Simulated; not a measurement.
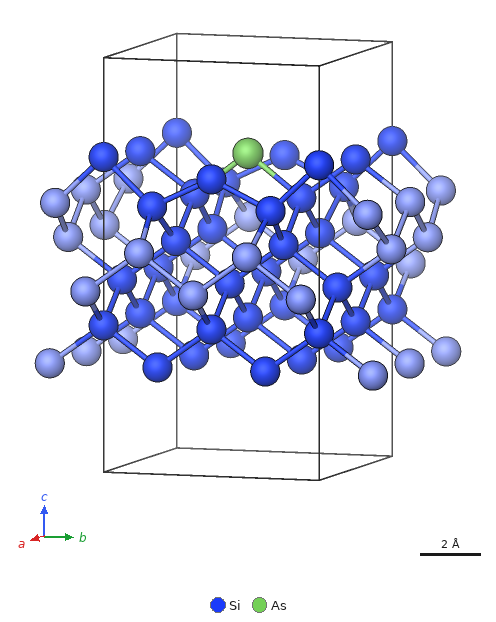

Fig. 1: The structure as given in the input (ball-and-stick view of the cell of the calculation, with the vacuum cut short, seen slightly off an axis; neighbours outside the cell are drawn fainter). An atom can appear more than once, as a periodic image. Near neighbours in the periodic cell (some may lie outside the picture): Si has 2 Si at 2.34 to 2.38 Å; Si has 4 Si at 2.34 to 2.38 Å; Si has 1 As at 2.38 Å and 3 Si at 2.37 to 2.38 Å; As has 2 Si at 2.38 Å.

Run report: Si₂₃As, single-point calculation

System: Si₂₃As (slab, 24 atoms in the cell).
Method: DFT PBE, scalar-relativistic, plane waves, PAW, no spin polarisation.

The structure derives from an entry of the Crystallography Open Database. It belongs to a series of runs on one base structure; here: As in place of Si. Figures and captions count atoms from 1; the log counts them from 0 in places.

**The program's output**
```
Engine: dft, aarch64-unknown-linux-gnu
Pseudopotentials: kind: paw
Pseudopotential: Si, paw, valence charge 4, recommended cutoff 420 eV (normal), Si.paw
Pseudopotential: As, paw, valence charge 15, recommended cutoff 420 eV (normal), As.paw
Functional definition: PBE
  parameter kappa = 0.804
  parameter beta = 0.06672455060314922
  exchange = pbe_x(kappa = kappa, mu = beta*pi^2/3)
  correlation = pbe_c(beta = beta)
Crystal: 24 atoms, lattice volume = 1462.289 Å³
Basis set: ecut = 420 eV, 28607 PW (Γ), exchange–correlation on 108×108×360 points (8 copies of the dense FFT grid, shifted against one another)
Bands: 78, of which v1, the nominal top of the filled ones, is band 54 counted from 1 (53 counted from 0)
Symmetry: 4 space group operations
Space group: Pmm2 (ITA 25), of the structure as read, at distance tolerance 1.1e-4 Å
k-points: 25 of 64
Non-local potential: Si, projectors of the file, l = 0: 2, l = 1: 2, l = 2: 2
Non-local potential: As, projectors of the file, l = 0: 2, l = 1: 2, l = 2: 3, l = 3: 1
PAW form: soft (Blöchl's): semilocal exchange-correlation on the pseudo side does not see the compensation charge
PAW one-centre angular grid: Si, 110 points (default); XC on 64 Gauss nodes
PAW one-centre angular grid: As, 590 points (default); XC on 64 Gauss nodes
Initial density: read from a saved state, or passed on in memory by an earlier SCF of this step, an earlier step, the calling program or the single point that the run made first
Initial wavefunctions: pseudopotential atomic-orbital guess
Functional: x = pbe(κ = 0.804, μ = 0.2195149727645171), c = pbe(β = 0.06672455060314922)
iter 1 solved again at ethr=1.28e-5 eV; its pass at ethr=3.10e-3 eV (dr2=1.37e-2 eV) is discarded
SCF iter   1: F=—  HF=-19465.747323 eV  |F-HF|=—  |Δ(HF+E_count)|=         —  Δρ=3.54e-4  dr2=8.12e-3  ethr=1.28e-5  p=0.027 e·Å  D=3.34e-3 V/Å  ΔV_dip=-0.08 eV  dr2_dipole=1.52e-4  V_vac-E_F(+/−)=5.30/5.38 eV  ⟨swp⟩=3.5  Hψ=14902  notcnv=0
efield: sawtooth ramp at fractional position 0.9800 (handed on by an earlier solve), width 0.0400; the density the first Hamiltonian is built on has a dipole p = 0.027 e·Å; the dipole correction subtracts the counter field D = 3.34e-3 V/Å, which shifts the + side's vacuum level by -0.08 eV against the − side's; the planar-averaged density in the ramp window peaks in size at 3.7e-8 e/Å³
preconditioner: auto → LDOS  [metal: Δε(μ)=0.006 eV  Ē_g=7.043 eV  σ=0.100 eV  W_gap=0.03  n_scr=128 (ndim 8)  ℏωp=9.6 eV  f_vac=0.559  D(μ)=14.86/eV (n_scr^D=66)  β→1.0]
SCF iter   2: F=—  HF=-19465.745976 eV  |F-HF|=—  |Δ(HF+E_count)|=   1.35e-3  Δρ=1.03e-4  dr2=4.78e-4  ethr=7.58e-6  p=0.027 e·Å  D=3.35e-3 V/Å  ΔV_dip=-0.08 eV  dr2_dipole=1.06e-4  V_vac-E_F(+/−)=5.29/5.38 eV  ⟨swp⟩=2.4  Hψ=2676  notcnv=0
SCF iter   3: F=—  HF=-19465.746016 eV  |F-HF|=—  |Δ(HF+E_count)|=   3.93e-5  Δρ=4.08e-5  dr2=1.23e-4  ethr=4.47e-7  p=0.028 e·Å  D=3.42e-3 V/Å  ΔV_dip=-0.08 eV  dr2_dipole=1.86e-5  V_vac-E_F(+/−)=5.29/5.38 eV  ⟨swp⟩=2.2  Hψ=3186  notcnv=0
SCF iter   4: F=—  HF=-19465.746011 eV  |F-HF|=—  |Δ(HF+E_count)|=   4.74e-6  Δρ=1.72e-5  dr2=1.96e-5  ethr=1.15e-7  p=0.028 e·Å  D=3.46e-3 V/Å  ΔV_dip=-0.09 eV  dr2_dipole=3.31e-6  V_vac-E_F(+/−)=5.29/5.38 eV  ⟨swp⟩=2.4  Hψ=3305  notcnv=0
SCF iter   5: F=—  HF=-19465.746266 eV  |F-HF|=—  |Δ(HF+E_count)|=   2.55e-4  Δρ=8.80e-6  dr2=4.13e-6  ethr=1.83e-8  p=0.028 e·Å  D=3.48e-3 V/Å  ΔV_dip=-0.09 eV  dr2_dipole=7.73e-7  V_vac-E_F(+/−)=5.29/5.38 eV  ⟨swp⟩=2.6  Hψ=3212  notcnv=0
SCF iter   6: F=—  HF=-19465.746267 eV  |F-HF|=—  |Δ(HF+E_count)|=   3.98e-7  Δρ=2.25e-6  dr2=3.27e-7  ethr=3.86e-9  p=0.028 e·Å  D=3.50e-3 V/Å  ΔV_dip=-0.09 eV  dr2_dipole=8.06e-8  V_vac-E_F(+/−)=5.29/5.38 eV  ⟨swp⟩=2.2  Hψ=2999  notcnv=0
SCF iter   7: F=-19465.746267 eV  HF=-19465.746267 eV  |F-HF|=1.91e-8  |Δ(HF+E_count)|=   1.13e-7  Δρ=6.34e-7  dr2=1.73e-8  ethr=9.35e-11  p=0.028 e·Å  D=3.50e-3 V/Å  ΔV_dip=-0.09 eV  dr2_dipole=5.85e-10  V_vac-E_F(+/−)=5.29/5.38 eV  ⟨swp⟩=28.6  Hψ=20451  notcnv=0
SCF 1 converged in 7 iterations: F = -19465.746267 eV  dr2 = 1.73e-8
  greatest PAW one-centre occupation: 0.999 electrons in one spin orbital (limit 2), on the As atom at site 23 (counted from 0), in its partial waves of l = 2
WARN: The output density's exchange-correlation potential varies sharply where the density is thin. Do not read a vacuum level from v_tot or v_xc, or from such a field of the output density. On a cell that repeats whose density bears no net charge and no dipole along the vacuum's axis use v_es (v_loc + v_h of the components); under efield.dipole_correction with no amplitude use v_es + v_field, which holds any external_charges[].barrier, or the levels of the report's work_function block, which leave it out; under a non-zero efield.amplitude the vacuum is tilted and has no level; on a cell that repeats and bears such a dipole with no correction it is tilted too, and efield.dipole_correction with no amplitude gives each side of its ramp a level where efield: is served; in a cell that repeats whose density bears a net charge (total_charge, or a fill off its count) it is curved and has none; of a slab under crystal.periodic whose density bears no net charge use v_es, which has a level on each side, short of where the two are joined; of another it falls or rises all the way out and has none; of a slab beside external_charges read slab_vacuum_level instead, which it has where they leave it neutral. The grid or the basis barely resolves most such structure, and the values can differ between equally converged runs; as a rule a tighter scf.convergence.dr2_threshold does not remove it. Where the density itself ripples (under the LDA too) a higher basis.ecutwfc lessens it. The files hold the spikes' plane waves up to the density's cutoff. Files: v_tot_of_output_density and the like, and their columns of v_z.tsv (output.write_potential); v_xc_of_output_density and the like, and their columns of v_comp_z.tsv (output.write_potential_components). Measured: with its Gaussian average of σ = 0.25 Å subtracted twice, the exchange-correlation potential is over 0.1 eV at 14 of the grid points where the equally averaged density (valence and model cores) is under 1e-3 e/Å³, and 0.115 eV at the most among them, at an averaged density of 9.2e-4 e/Å³. The input density's (outcome.potential() and, of a run that writes arrays, v_tot and v_xc) is over 0.1 eV, so measured, at 14 points of its own thin density, 0.115 eV at the most. See output.write_potential in the manual, Limitations
SCF converged after 7 iterations
Free energy (F): -19465.746267 eV
Harris-Foulkes:  -19465.746267 eV  (|F-HF|=1.91e-8)
Internal energy: -19465.672268 eV  (E = F + TS)
E sigma→0 (E₀):  -19465.709267 eV
Entropy (-TS):   -0.073999 eV (-3.083 meV/atom)
Fermi energy:    -1.506783 eV
Dipole field:    D = 0.003516 V/Å  (p = 0.028415 e·Å, saw-weighted, corrected)
Work function:   Φ+ = 5.2928 eV   Φ− = 5.3799 eV
Levels:          The Fermi level and band energies are counted from a zero that moves with the ramp; work functions are not
--- Per-component energies (eV) ---
  E_band       = -946.855928
  E_kinetic    = 993.619712
  E_local      = -33959.825332  (includes V_loc(G=0)·N_el)
  E_nonlocal   = -72.719314
  E_hartree    = 16518.760430
  E_xc         = -1329.338496
  E_vxc        = -1127.217613  (∫ρ·V_xc dr)
  E_paw        = -13622.338767  (= ΣΔE_a)
  E_vpaw       = 181.908317  (= ΣTr[D̂ρ^β])
  E_aug_tail   = 0.000160  (compensation charges beyond the density's cutoff)
  E_efield     = 0.000050  (sawtooth field / dipole correction)
  E_vefield    = -0.141979  (∫n·V_field dr)
  E_ewald      = 12006.169290
  E_smearing   = -0.073999  (= −TS)
  E_closure    = -0.000000  (closes the sum)
  Σ components = -19465.746267   (vs F -19465.746267, Δ=0.00e0)
--- Forces (eV/Å), atoms counted from 1 ---
  atom   1  Si     0.00000000     0.03601681     0.00462510
  atom   2  Si     0.00000000    -0.03601681     0.00462510
  atom   3  Si     0.00000000    -0.03572110    -0.04765315
  atom   4  Si     0.00000000     0.03572110    -0.04765315
  atom   5  Si     0.00000000     0.00000000    -0.11339697
  atom   6  Si     0.00000000     0.00000000    -0.21497252
  atom   7  Si     0.00000000     0.00000000    -0.15907328
  atom   8  Si     0.00000000     0.00000000    -0.06102487
  atom   9  Si    -0.01588451     0.00000000     0.12112972
  atom  10  Si     0.01747536     0.00000000     0.18496129
  atom  11  Si     0.01588451     0.00000000     0.12112972
  atom  12  Si    -0.01747536     0.00000000     0.18496129
  atom  13  Si     0.02905368    -0.00538950     0.00733736
  atom  14  Si     0.02905368     0.00538950     0.00733736
  atom  15  Si    -0.02905368    -0.00538950     0.00733736
  atom  16  Si    -0.02905368     0.00538950     0.00733736
  atom  17  Si     0.00000000     0.02692192     0.00332723
  atom  18  Si     0.00000000    -0.02692192     0.00332723
  atom  19  Si     0.00000000     0.02070546     0.03013875
  atom  20  Si     0.00000000    -0.02070546     0.03013875
  atom  21  Si     0.00000000     0.00000000     0.00467192
  atom  22  Si     0.00000000     0.00000000    -0.00255295
  atom  23  Si     0.00000000     0.00000000    -0.03914055
  atom  24  As     0.00000000     0.00000000    -0.03689523
  max |Σ_I F_I| component: 2.29e-5 eV/Å
--- Band table (eV; the first three rows and the last of 25) ---
  k-point 0: bands = ["-36.3820", "-36.3762", "-36.3449", "-36.3403", "-36.3233", "-12.9569", "-12.1754", "-11.4128", "-11.0969", "-11.0546", "-11.0482", "-10.6883", "-10.2016", "-9.4179", "-9.0761", "-9.0397", "-9.0051", "-8.9389", "-8.7528", "-8.6137", "-8.0291", "-7.7152", "-7.6414", "-7.4380", "-7.4192", "-7.0511", "-5.9631", "-5.1154", "-4.7626", "-4.7412", "-4.7132", "-4.6104", "-4.4777", "-4.1434", "-4.1424", "-3.7914", "-3.7478", "-2.9291", "-2.9169", "-2.6908", "-2.6330", "-2.5693", "-2.5679", "-2.5496", "-2.5433", "-2.4450", "-2.3005", "-2.2517", "-2.1988", "-2.1329", "-2.1023", "-2.0691", "-1.9472", "-1.8158", "-1.2289", "-1.2059", "-1.0122", "-0.3069", "-0.1959", "-0.0298", "0.5626", "0.7062", "0.8030", "0.9950", "1.0265", "1.0308", "1.0340", "1.0543", "1.0869", "1.0883", "1.1568", "1.2131", "1.3027", "1.3909", "1.9527", "2.0883", "2.1928", "2.2160"]
  k-point 1: bands = ["-36.3820", "-36.3762", "-36.3449", "-36.3403", "-36.3233", "-12.9256", "-12.1623", "-11.4378", "-11.3170", "-11.0625", "-10.8511", "-10.6537", "-10.1742", "-9.4963", "-9.4722", "-9.2159", "-9.0899", "-8.7205", "-8.6118", "-8.3406", "-7.8002", "-7.7141", "-7.7059", "-7.6199", "-7.1453", "-6.8277", "-5.9782", "-5.1789", "-4.9522", "-4.8114", "-4.7350", "-4.5329", "-4.4830", "-4.2574", "-4.0317", "-3.7226", "-3.6840", "-3.1157", "-3.0076", "-3.0058", "-2.7848", "-2.7245", "-2.6808", "-2.6598", "-2.5694", "-2.4493", "-2.3919", "-2.3302", "-2.2686", "-2.1485", "-2.0316", "-1.9115", "-1.8693", "-1.7269", "-1.2763", "-1.1986", "-1.0283", "-0.1882", "-0.0028", "0.0509", "0.5637", "0.7813", "0.8560", "0.8687", "0.9114", "1.0025", "1.0109", "1.1592", "1.2007", "1.2514", "1.4318", "1.4762", "1.5643", "1.6857", "2.0677", "2.1243", "2.1759", "2.3176"]
  k-point 2: bands = ["-36.3820", "-36.3762", "-36.3449", "-36.3403", "-36.3233", "-12.8334", "-12.1431", "-11.6980", "-11.3081", "-10.9597", "-10.8445", "-10.5512", "-10.1141", "-9.9002", "-9.6733", "-9.4700", "-9.1760", "-8.7342", "-8.2038", "-8.0932", "-7.6851", "-7.5523", "-7.5295", "-7.3654", "-7.0684", "-6.2944", "-5.9999", "-5.3985", "-5.0664", "-4.9792", "-4.8292", "-4.6606", "-4.4626", "-4.3202", "-4.0731", "-3.6481", "-3.5807", "-3.4732", "-3.4131", "-3.2576", "-3.1957", "-3.0745", "-2.9505", "-2.9424", "-2.6302", "-2.4885", "-2.4679", "-2.3411", "-2.1518", "-2.0834", "-1.9359", "-1.7707", "-1.7258", "-1.5663", "-1.4230", "-1.2963", "-1.1177", "-0.0106", "0.0728", "0.5937", "0.6491", "0.7262", "0.8158", "0.8438", "0.9212", "0.9732", "1.1267", "1.2726", "1.4537", "1.6468", "1.8374", "1.8649", "2.1529", "2.1761", "2.2394", "2.2670", "2.2748", "2.4504"]
  k-point 24: bands = ["-36.3820", "-36.3762", "-36.3449", "-36.3403", "-36.3233", "-12.3756", "-11.8456", "-11.8334", "-11.7798", "-11.4604", "-10.8415", "-10.8047", "-10.7228", "-10.0173", "-9.3683", "-9.3418", "-9.3155", "-8.3597", "-7.8915", "-7.8300", "-7.8118", "-6.8020", "-6.5885", "-6.4872", "-6.4264", "-5.4579", "-5.4137", "-5.3901", "-5.3051", "-5.0932", "-5.0403", "-5.0151", "-4.9956", "-4.8812", "-4.8516", "-4.7910", "-4.6664", "-4.0367", "-3.9265", "-3.8607", "-3.8397", "-3.3646", "-3.3525", "-3.2928", "-3.2891", "-2.5867", "-2.2700", "-2.0010", "-1.9344", "-1.7190", "-1.6881", "-1.6810", "-1.5956", "-1.1976", "-1.0973", "-1.0075", "-0.9400", "-0.6379", "-0.6090", "-0.6016", "-0.6006", "1.3497", "1.4061", "1.4942", "1.6341", "2.0095", "2.0186", "2.1076", "2.1106", "2.4791", "2.5229", "2.5895", "2.7505", "2.7668", "2.8065", "2.8597", "2.9700", "3.3295"]
--- Band densities, each state counted as filled ---
  window                                       electrons  max residual (eV)  cut levels
  e_range: [-2, -1]                            11.968750             3.4e-9           0
  e_range: [-1, -0.5]                           7.968750             3.5e-9           0
  e_range: [-0.5, -0.25]                        4.406250             3.5e-9           0
  e_range: [-0.25, 0]                           3.687500             3.5e-9           0
  e_range: [0, 0.25]                            3.156250             4.8e-6           0
  e_range: [0.25, 0.5]                          2.281250             3.3e-6           0
  e_range: [0.5, 1]                             2.656250             3.2e-6           0
  e_range: [1, 1.5]                             3.343750             2.9e-6           0
```

**File band_densities.tsv**
```
# window	n_electrons	max_residual_ev	n_cut_levels
# fermi_ev = -1.506783
# range_zeros_ev = -1.506783
# range_zeros_ev: from where a range's energies are measured, in spin up and in spin down where the run solves two channels
e_range_-2_-1	11.968750	3.378e-9	0
e_range_-1_-0.5	7.968750	3.503e-9	0
e_range_-0.5_-0.25	4.406250	3.493e-9	0
e_range_-0.25_0	3.687500	3.474e-9	0
e_range_0_0.25	3.156250	4.824e-6	0
e_range_0.25_0.5	2.281250	3.303e-6	0
e_range_0.5_1	2.656250	3.171e-6	0
e_range_1_1.5	3.343750	2.869e-6	0
```

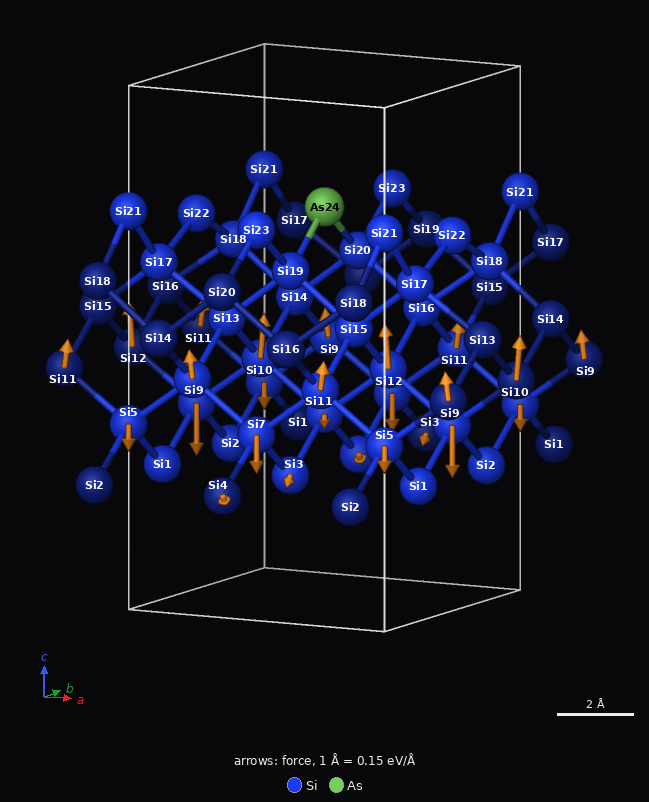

Fig. 2: Forces on the atoms as orange arrows (ball-and-stick view of the cell of the calculation, with the vacuum cut short, seen slightly off an axis; neighbours outside the cell are drawn fainter; atoms are numbered from 1 in the order of the input); the smallest are left out. The largest act on Si6 (0.21 eV/Å); Si10, Si12 (0.19 eV/Å); Si7 (0.16 eV/Å); Si9, Si11 (0.12 eV/Å), among others. The geometry is not a stationary point of this energy.

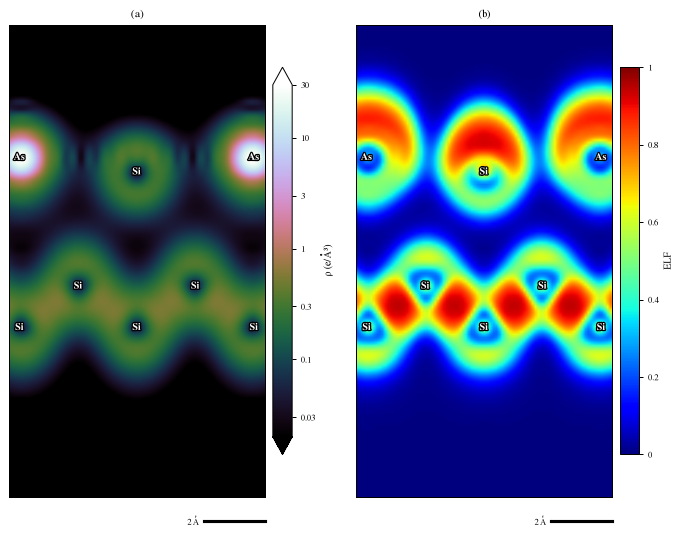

Fig. 3: (a) valence pseudo-density; (b) ELF on the (010) plane of the calculation cell, a cut from vacuum to vacuum. Si–Si (2.35 Å): ρ is about 0.55 e/Å³ halfway, a local maximum along the line; the ELF peaks at about 0.95 between the atoms (localised, shared-pair bonding). Si–Si (2.35 Å): ρ at the midpoint is about 0.55 e/Å³, a local maximum along the line; the ELF peaks at about 0.95 between the atoms, which marks localised, shared-pair bonding. The density dies away to nearly zero in the vacuum. In a PAW calculation such maps are meaningful between the atoms, not at the nuclei.

The run was set up as follows.

**Input**
```yaml
crystal:
  lattice:
    - [7.680509, 0.0, 0.0]
    - [0.0, 7.680509, 0.0]
    - [0.0, 0.0, 24.7886751213]
  atoms:
    - { symbol: Si, position: [0.0, 0.25, 0.3630690207] }
    - { symbol: Si, position: [0.0, 0.75, 0.3630690207] }
    - { symbol: Si, position: [0.5, 0.25, 0.3630690207] }
    - { symbol: Si, position: [0.5, 0.75, 0.3630690207] }
    - { symbol: Si, position: [0.0, 0.0, 0.4178414104] }
    - { symbol: Si, position: [0.0, 0.5, 0.4178414104] }
    - { symbol: Si, position: [0.5, 0.0, 0.4178414104] }
    - { symbol: Si, position: [0.5, 0.5, 0.4178414104] }
    - { symbol: Si, position: [0.25, 0.0, 0.4726138001] }
    - { symbol: Si, position: [0.25, 0.5, 0.4726138001] }
    - { symbol: Si, position: [0.75, 0.0, 0.4726138001] }
    - { symbol: Si, position: [0.75, 0.5, 0.4726138001] }
    - { symbol: Si, position: [0.2514081631, 0.2500479445, 0.5278680498] }
    - { symbol: Si, position: [0.2514081631, 0.7499520555, 0.5278680498] }
    - { symbol: Si, position: [0.7485918369, 0.2500479445, 0.5278680498] }
    - { symbol: Si, position: [0.7485918369, 0.7499520555, 0.5278680498] }
    - { symbol: Si, position: [0.0, 0.2251702351, 0.5831822945] }
    - { symbol: Si, position: [0.0, 0.7748297649, 0.5831822945] }
    - { symbol: Si, position: [0.5, 0.2526621851, 0.5844341228] }
    - { symbol: Si, position: [0.5, 0.7473378149, 0.5844341228] }
    - { symbol: Si, position: [0.0, 0.0, 0.6485067857] }
    - { symbol: Si, position: [0.0, 0.5, 0.6235454049] }
    - { symbol: Si, position: [0.5, 0.0, 0.6399097837] }
    - { symbol: As, position: [0.5, 0.5, 0.6425994026] }
basis:
  ecutwfc: 420.0
  fft_grid_basis: typed
kpoints:
  mp_grid: { grid: [8, 8, 1] }
hamiltonian:
  xc: pbe
  pseudopotentials: { kind: paw }
scf:
  occupations: { method: gaussian, width: 0.1 }
output:
  forces: true
  eigenvalues: true
  band_densities:
    - { e_range: [-2.0, -1.0] }
    - { e_range: [-1.0, -0.5] }
    - { e_range: [-0.5, -0.25] }
    - { e_range: [-0.25, 0.0] }
    - { e_range: [0.0, 0.25] }
    - { e_range: [0.25, 0.5] }
    - { e_range: [0.5, 1.0] }
    - { e_range: [1.0, 1.5] }
  band_residual_tolerance: 1.0e-05
  write_potential: true
  elf: true
  write_density: true
  volumetric_format: npy
efield:
  axis: 3
  dipole_correction: true
  ramp_width: 0.04
checkpoint:
  read: start.run
  write: ck
  compress: false
  write_wavefunctions: false
  write_every: 100000
```

Launch command:
```bash
dft run input.yaml --threads 4 --pin off --max-ram 8847MiB --backend cpu --events-out ev --progress --plain --runs-dir out
```

**Results in brief**

```csv
quantity,value
outcome,converged
electrons treated,107
free energy,−19465.7463 eV
"work function, top face",5.29 eV
"work function, bottom face",5.38 eV
Fermi energy,−1.507 eV
gap on the k-point mesh,none (metallic)
work function (upper face),5.29 eV
largest force (length of the vector),0.215 eV/Å
hardware,"4 threads of Arm Neoverse N1, 98 GiB of memory available, shared host"
wall time,3.9 min (CPU time 15 min)
peak memory,3.9 GiB
```

**Notes**

The program warns: the exchange-correlation potential is rough where the density is thin.
